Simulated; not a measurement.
# Hf (Im-3m): from the listed cell to zero pressure

Where does the pressure of Hf (Im-3m) vanish?

This is Hf in the bcc structure; at room conditions it is hcp.

Method: DFT r²SCAN, scalar-relativistic, plane waves, PAW.

## 1. The structure to begin with

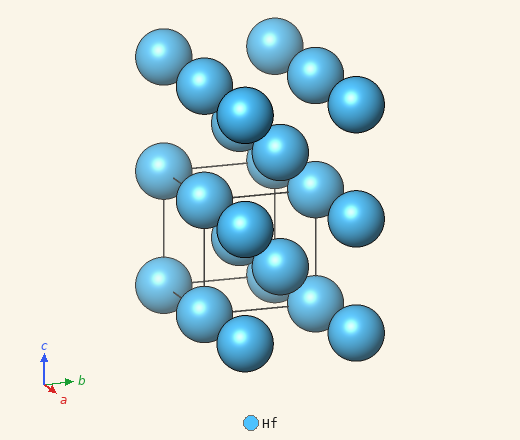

The starting structure, seen slightly off an axis (hafnium blue). 2×1×2 cells are drawn. Atoms on the faces are drawn again on the opposite ones. The cell drawn here is the conventional one.

Structure file:

```cif
data_structure
_symmetry_space_group_name_H-M 'P 1'
_symmetry_Int_Tables_number 1
_cell_length_a 3.1264
_cell_length_b 3.1264
_cell_length_c 3.1264
_cell_angle_alpha 109.471
_cell_angle_beta 109.471
_cell_angle_gamma 109.471
_cell_volume 23.52
loop_
_atom_site_label
_atom_site_type_symbol
_atom_site_fract_x
_atom_site_fract_y
_atom_site_fract_z
_atom_site_occupancy
Hf1 Hf 0.00000 0.00000 0.00000 1
```

## 2. First run, at the start cell

input.yaml reads:

```yaml
crystal:
  lattice:
    - [-1.805, 1.805, 1.805]
    - [1.805, -1.805, 1.805]
    - [1.805, 1.805, -1.805]
  atoms:
    - { symbol: Hf, position: [0.0, 0.0, 0.0] }
basis:
  ecutwfc: 420
  ecutrho_ratio: 4
kpoints:
  mp_grid: { grid: [8, 8, 8] }
hamiltonian:
  xc: pbe
scf:
  occupations: { method: gaussian, width: 0.05 }
output:
  forces: true
  stress: true
  eigenvalues: true
```

Command:

```bash
$ dft run input.yaml --threads 1 --pin off --max-ram 2560MiB --backend cpu --events-out ev --progress --plain --runs-dir out
```

The log of the run, cut to the lines that bear on the results:

```text
Warning: RAYON_NUM_THREADS=1 ignored (pool sized by the plan → 1); use --threads N
[...]
Pseudopotentials: kind: paw
Pseudopotential: Hf, paw, valence charge 26, recommended cutoff 420 eV (normal), Hf.paw
Functional definition: PBE
[...]
Crystal: 1 atoms, lattice volume = 23.523 Å³
Basis set: ecut = 420 eV, 459 PW (Γ), exchange–correlation on 48×48×48 points (8 copies of the dense FFT grid, shifted against one another)
Bands: 17, of which v1, the nominal top of the filled ones, is band 13 counted from 1 (12 counted from 0)
Symmetry: 48 space group operations
Space group: Im-3m (ITA 229), of the structure as read, at distance tolerance 2.9e-5 Å
k-points: 29 of 512
[...]
SCF iter   1: F=—  HF=-15721.168858 eV  |F-HF|=—  |Δ(HF+E_count)|=         —  Δρ=2.29e-3  dr2=6.27e-4  ethr=1.77e-3  ⟨swp⟩=4.9  Hψ=2088  notcnv=0
[...]
SCF iter   6: F=-15721.168770 eV  HF=-15721.168770 eV  |F-HF|=9.13e-9  |Δ(HF+E_count)|=   9.44e-9  Δρ=7.40e-6  dr2=1.22e-8  ethr=3.85e-10  ⟨swp⟩=5.0  Hψ=1885  notcnv=0
[...]
SCF converged after 6 iterations
Free energy (F): -15721.168770 eV
[...]
E sigma→0 (E₀):  -15721.167318 eV
Entropy (-TS):   -0.002903 eV (-2.903 meV/atom)
Fermi energy:    18.481653 eV
[...]
--- Forces (eV/Å), atoms counted from 1 ---
  atom   1  Hf     0.00000000    -0.00000000     0.00000000
[...]
--- Stress (GPa, compression-positive) ---
       -5.337112      -0.000000       0.000000
        0.000000      -5.337112       0.000000
        0.000000       0.000000      -5.337112
  P = ⅓ Tr σ = -5.3371 GPa (-53.371 kbar)
--- Band table (eV; the first three rows and the last of 29) ---
  k-point 0: bands = ["-43.1795", "-11.4929", "-11.4929", "-11.4929", "6.8504", "6.8504", "6.8504", "6.9128", "6.9128", "6.9128", "6.9379", "11.6323", "19.9825", "19.9825", "19.9825", "22.6221", "22.6221"]
[...]
```

Wall time 1.4 s (1 thread of AMD EPYC 7R43 (Zen 3), shared host); peak memory 0.33 GiB.

This gives: volume 23.523 Å³/atom, pressure -5.34 GPa, a metal on this mesh.

## 3. A new volume, run 2

Changes to input.yaml since step 2:

```diff
@@ -2,5 +2,5 @@
   lattice:
-    - [-1.805, 1.805, 1.805]
-    - [1.805, -1.805, 1.805]
-    - [1.805, 1.805, -1.805]
+    - [-1.7833332078, 1.7833332078, 1.7833332078]
+    - [1.7833332078, -1.7833332078, 1.7833332078]
+    - [1.7833332078, 1.7833332078, -1.7833332078]
   atoms:
```

Command:

```bash
$ dft run input.yaml --threads 1 --pin off --max-ram 2560MiB --backend cpu --events-out ev --progress --plain --runs-dir out
```

The log of the run, cut to the lines that bear on the results:

```text
Warning: RAYON_NUM_THREADS=1 ignored (pool sized by the plan → 1); use --threads N
[...]
[... 3 set-up lines as earlier in the session ...]
[...]
Crystal: 1 atoms, lattice volume = 22.686 Å³
Basis set: ecut = 420 eV, 429 PW (Γ), exchange–correlation on 48×48×48 points (8 copies of the dense FFT grid, shifted against one another)
Bands: 17, of which v1, the nominal top of the filled ones, is band 13 counted from 1 (12 counted from 0)
[... 1 set-up line as earlier in the session ...]
Space group: Im-3m (ITA 229), of the structure as read, at distance tolerance 2.8e-5 Å
k-points: 29 of 512
[...]
SCF iter   1: F=—  HF=-15721.188293 eV  |F-HF|=—  |Δ(HF+E_count)|=         —  Δρ=2.12e-3  dr2=4.21e-4  ethr=1.77e-3  ⟨swp⟩=5.0  Hψ=2113  notcnv=0
[...]
SCF iter   7: F=-15721.188079 eV  HF=-15721.188079 eV  |F-HF|=8.75e-9  |Δ(HF+E_count)|=   9.23e-9  Δρ=2.55e-6  dr2=6.68e-10  ethr=3.95e-11  ⟨swp⟩=4.1  Hψ=1675  notcnv=0
[...]
SCF converged after 7 iterations
Free energy (F): -15721.188079 eV
[...]
E sigma→0 (E₀):  -15721.186768 eV
Entropy (-TS):   -0.002621 eV (-2.621 meV/atom)
Fermi energy:    19.226648 eV
[...]
--- Forces (eV/Å), atoms counted from 1 ---
  atom   1  Hf     0.00000000    -0.00000000    -0.00000000
[...]
--- Stress (GPa, compression-positive) ---
       -1.976597       0.000000       0.000000
       -0.000000      -1.976597      -0.000000
       -0.000000       0.000000      -1.976597
  P = ⅓ Tr σ = -1.9766 GPa (-19.766 kbar)
--- Band table (eV; the first three rows and the last of 29) ---
  k-point 0: bands = ["-42.3241", "-10.6083", "-10.6083", "-10.6083", "7.7101", "7.7101", "7.7101", "7.7805", "7.7805", "7.7805", "7.8076", "12.2769", "20.7696", "20.7696", "20.7696", "23.5109", "23.5109"]
[...]
```

It took 1.2 s on 1 thread of AMD EPYC 7R43 (Zen 3), shared host; peak memory 0.33 GiB.

In short: volume 22.686 Å³/atom, pressure -1.98 GPa, a metal on this mesh.

## 4. Volume adjusted, run 3

Changes to input.yaml since step 3:

```diff
@@ -2,5 +2,5 @@
   lattice:
-    - [-1.7833332078, 1.7833332078, 1.7833332078]
-    - [1.7833332078, -1.7833332078, 1.7833332078]
-    - [1.7833332078, 1.7833332078, -1.7833332078]
+    - [-1.7721682516, 1.7721682516, 1.7721682516]
+    - [1.7721682516, -1.7721682516, 1.7721682516]
+    - [1.7721682516, 1.7721682516, -1.7721682516]
   atoms:
```

Command:

```bash
$ dft run input.yaml --threads 1 --pin off --max-ram 2560MiB --backend cpu --events-out ev --progress --plain --runs-dir out
```

The log of the run, cut to the lines that bear on the results:

```text
Warning: RAYON_NUM_THREADS=1 ignored (pool sized by the plan → 1); use --threads N
[...]
[... 3 set-up lines as earlier in the session ...]
[...]
Crystal: 1 atoms, lattice volume = 22.263 Å³
Basis set: ecut = 420 eV, 429 PW (Γ), exchange–correlation on 48×48×48 points (8 copies of the dense FFT grid, shifted against one another)
Bands: 17, of which v1, the nominal top of the filled ones, is band 13 counted from 1 (12 counted from 0)
[... 2 set-up lines as earlier in the session ...]
k-points: 29 of 512
[...]
SCF iter   1: F=—  HF=-15721.191013 eV  |F-HF|=—  |Δ(HF+E_count)|=         —  Δρ=2.13e-3  dr2=3.86e-4  ethr=1.77e-3  ⟨swp⟩=5.0  Hψ=2118  notcnv=0
[...]
SCF iter   6: F=-15721.190809 eV  HF=-15721.190809 eV  |F-HF|=7.60e-10  |Δ(HF+E_count)|=   4.85e-8  Δρ=1.35e-6  dr2=1.06e-10  ethr=8.01e-11  ⟨swp⟩=3.3  Hψ=1957  notcnv=0
[...]
SCF converged after 6 iterations
Free energy (F): -15721.190809 eV
[...]
E sigma→0 (E₀):  -15721.189637 eV
Entropy (-TS):   -0.002343 eV (-2.343 meV/atom)
Fermi energy:    19.626082 eV
[...]
--- Forces (eV/Å), atoms counted from 1 ---
  atom   1  Hf     0.00000000     0.00000000    -0.00000000
[...]
--- Stress (GPa, compression-positive) ---
       -0.065186       0.000000      -0.000000
        0.000000      -0.065186      -0.000000
       -0.000000      -0.000000      -0.065186
  P = ⅓ Tr σ = -0.0652 GPa (-0.652 kbar)
--- Band table (eV; the first three rows and the last of 29) ---
  k-point 0: bands = ["-41.8709", "-10.1382", "-10.1382", "-10.1382", "8.1662", "8.1662", "8.1662", "8.2411", "8.2411", "8.2411", "8.2693", "12.6230", "21.1881", "21.1881", "21.1881", "23.9832", "23.9832"]
[...]
```

Run time: 0.99 s. Hardware: 1 thread of AMD EPYC 7R43 (Zen 3), shared host; peak memory 0.33 GiB.

Result: volume 22.263 Å³/atom, pressure -0.07 GPa, no gap.

## 5. Another level, run 4

Changes to input.yaml since step 4:

```diff
@@ -8,8 +8,8 @@
 basis:
-  ecutwfc: 420
+  ecutwfc: 500
   ecutrho_ratio: 4
 kpoints:
-  mp_grid: { grid: [8, 8, 8] }
+  mp_grid: { grid: [18, 18, 18] }
 hamiltonian:
-  xc: pbe
+  xc: r2scan
 scf:
```

Command:

```bash
$ dft run input.yaml --threads 1 --pin off --max-ram 2560MiB --backend cpu --events-out ev --progress --plain --runs-dir out
```

The log of the run, cut to the lines that bear on the results:

```text
Warning: RAYON_NUM_THREADS=1 ignored (pool sized by the plan → 1); use --threads N
[...]
[... 1 set-up line as earlier in the session ...]
Pseudopotential: Hf, paw, valence charge 26, recommended cutoff 500 eV (meta_gga), Hf.paw
Functional definition: r2SCAN
[...]
Crystal: 1 atoms, lattice volume = 22.263 Å³
Basis set: ecut = 500 eV, 555 PW (Γ), exchange–correlation on 96×96×96 points (64 copies of the dense FFT grid, shifted against one another)
Bands: 17, of which v1, the nominal top of the filled ones, is band 13 counted from 1 (12 counted from 0)
[... 2 set-up lines as earlier in the session ...]
k-points: 195 of 5832
[...]
SCF iter   1: F=—  HF=-15732.850832 eV  |F-HF|=—  |Δ(HF+E_count)|=         —  Δρ=6.64e-3  dr2=5.48e-3  dr2_τ=1.57e-2  ethr=1.77e-3  ⟨swp⟩=4.6  Hψ=14083  notcnv=0
[...]
SCF iter   7: F=-15732.855606 eV  HF=-15732.855606 eV  |F-HF|=4.88e-9  |Δ(HF+E_count)|=   5.94e-8  Δρ=8.29e-6  dr2=1.14e-8  dr2_τ=7.60e-10  ethr=1.74e-10  ⟨swp⟩=5.1  Hψ=13273  notcnv=0
[...]
SCF converged after 7 iterations
Free energy (F): -15732.855606 eV
[...]
E sigma→0 (E₀):  -15732.854700 eV
Entropy (-TS):   -0.001812 eV (-1.812 meV/atom)
Fermi energy:    19.566702 eV
[...]
--- Forces (eV/Å), atoms counted from 1 ---
  atom   1  Hf     0.00000000    -0.00000000     0.00000000
[...]
--- Stress (GPa, compression-positive) ---
       -0.549391       0.000000       0.000000
       -0.000000      -0.549391      -0.000000
        0.000000       0.000000      -0.549391
  P = ⅓ Tr σ = -0.5494 GPa (-5.494 kbar)
--- Band table (eV; the first three rows and the last of 195) ---
  k-point 0: bands = ["-43.7367", "-11.3340", "-11.3340", "-11.3340", "7.8393", "7.8393", "7.8393", "7.9190", "7.9190", "7.9190", "7.9472", "12.1710", "21.3196", "21.3196", "21.3196", "24.1656", "24.1656"]
[...]
```

Run time: 9.4 s. Hardware: 1 thread of AMD EPYC 7R43 (Zen 3), shared host; peak memory 0.48 GiB.

Result: volume 22.263 Å³/atom, pressure -0.55 GPa, a metal on this mesh.

## 6. Next volume, run 5

Changes to input.yaml since step 5:

```diff
@@ -2,5 +2,5 @@
   lattice:
-    - [-1.7721682516, 1.7721682516, 1.7721682516]
-    - [1.7721682516, -1.7721682516, 1.7721682516]
-    - [1.7721682516, 1.7721682516, -1.7721682516]
+    - [-1.7698022031, 1.7698022031, 1.7698022031]
+    - [1.7698022031, -1.7698022031, 1.7698022031]
+    - [1.7698022031, 1.7698022031, -1.7698022031]
   atoms:
```

Command:

```bash
$ dft run input.yaml --threads 1 --pin off --max-ram 2560MiB --backend cpu --events-out ev --progress --plain --runs-dir out
```

The log of the run, cut to the lines that bear on the results:

```text
Warning: RAYON_NUM_THREADS=1 ignored (pool sized by the plan → 1); use --threads N
[...]
[... 3 set-up lines as earlier in the session ...]
[...]
Crystal: 1 atoms, lattice volume = 22.173 Å³
Basis set: ecut = 500 eV, 555 PW (Γ), exchange–correlation on 96×96×96 points (64 copies of the dense FFT grid, shifted against one another)
Bands: 17, of which v1, the nominal top of the filled ones, is band 13 counted from 1 (12 counted from 0)
[... 2 set-up lines as earlier in the session ...]
k-points: 195 of 5832
[...]
SCF iter   1: F=—  HF=-15732.850712 eV  |F-HF|=—  |Δ(HF+E_count)|=         —  Δρ=6.63e-3  dr2=5.46e-3  dr2_τ=1.57e-2  ethr=1.77e-3  ⟨swp⟩=4.6  Hψ=14120  notcnv=0
[...]
SCF iter   7: F=-15732.855797 eV  HF=-15732.855797 eV  |F-HF|=6.06e-9  |Δ(HF+E_count)|=   2.93e-8  Δρ=9.24e-6  dr2=1.42e-8  dr2_τ=9.35e-10  ethr=3.50e-10  ⟨swp⟩=5.2  Hψ=13667  notcnv=0
[...]
SCF converged after 7 iterations
Free energy (F): -15732.855797 eV
[...]
E sigma→0 (E₀):  -15732.854889 eV
Entropy (-TS):   -0.001817 eV (-1.817 meV/atom)
Fermi energy:    19.653241 eV
[...]
--- Forces (eV/Å), atoms counted from 1 ---
  atom   1  Hf     0.00000000     0.00000000     0.00000000
[...]
--- Stress (GPa, compression-positive) ---
       -0.136768      -0.000000       0.000000
       -0.000000      -0.136768       0.000000
        0.000000       0.000000      -0.136768
  P = ⅓ Tr σ = -0.1368 GPa (-1.368 kbar)
--- Band table (eV; the first three rows and the last of 195) ---
  k-point 0: bands = ["-43.6382", "-11.2319", "-11.2319", "-11.2319", "7.9383", "7.9383", "7.9383", "8.0189", "8.0189", "8.0189", "8.0475", "12.2455", "21.4100", "21.4100", "21.4100", "24.2671", "24.2671"]
[...]
```

Run time: 9.4 s. Hardware: 1 thread of AMD EPYC 7R43 (Zen 3), shared host; peak memory 0.47 GiB.

Read off: volume 22.173 Å³/atom, pressure -0.14 GPa, no gap.

## 7. The runs together

```tsv
run	functional	volume (Å³/atom)	pressure (GPa)	energy from the first of its functional (meV/atom)	k mesh
1	PBE	23.523	-5.34	0.0	8×8×8
2	PBE	22.686	-1.98	-19.5	8×8×8
3	PBE	22.263	-0.07	-22.3	8×8×8
4	r2SCAN	22.263	-0.55	0.0	18×18×18
5	r2SCAN	22.173	-0.14	-0.2	18×18×18
```

The functional changes along the chain: a cheaper one finds the volume first.

## 8. Outcome

```
         quantity                                                                      value
           volume                                                             22.173 Å³/atom
         pressure                                                                  -0.14 GPa
conventional cell  a = 3.540 Å, b = 3.540 Å, c = 3.540 Å, α = 90.00°, β = 90.00°, γ = 90.00°
  gap on the mesh                                                               none (metal)
```

The volume went from 23.52 to 22.17 Å³/atom (-5.7 %), where 0.14 GPa is left. Spin–orbit coupling is left out, though the cell holds Hf; in elements this heavy it can shift levels and gaps by tenths of an eV.
